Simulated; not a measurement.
# Atoms in Rb₂TiCl₆

Rb₂TiCl₆ (space group Fm3̄m, No. 225), a = 9.902 Å. Cell and atoms were relaxed with PBEsol.

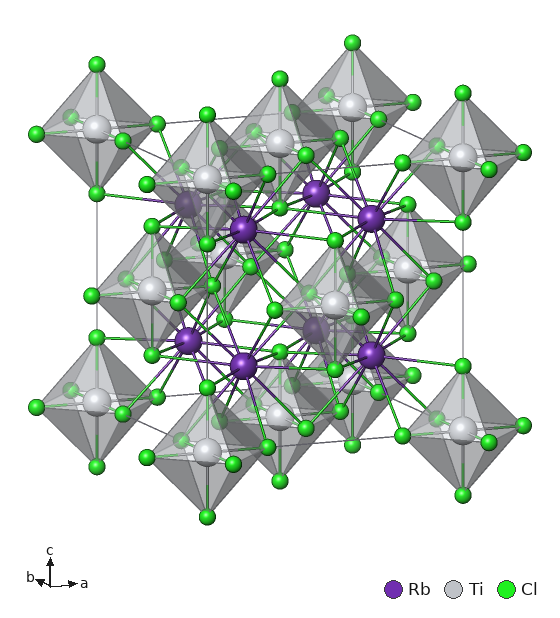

The Ti atoms sit inside the shaded polyhedra. Thin lines mark the conventional cell. Atoms beyond the cell are drawn where they complete the neighbours of those inside.

Each Rb has twelve Cl neighbours, 3.50 Å away, at the corners of a cuboctahedron. Each Ti has six Cl neighbours, 2.34 Å away, at the corners of a regular octahedron. The RbCl₁₂ cuboctahedra share faces and corners with one another. No two TiCl₆ octahedra have an atom in common. Each Cl is bound to four Rb and one Ti. Taken together, the bonds run through the whole crystal in three dimensions.

With 4 formula units in a cell of 970.9 Å³ the density is 2.95 g/cm³. The run says nothing on whether this crystal structure is the stable one.

Run time: 26 s on 1 thread of Arm Neoverse V1, shared host (cell relaxation, PBEsol, Rb2TiCl6, 9 atoms, k-mesh 5×5×5, cutoff 420 eV).
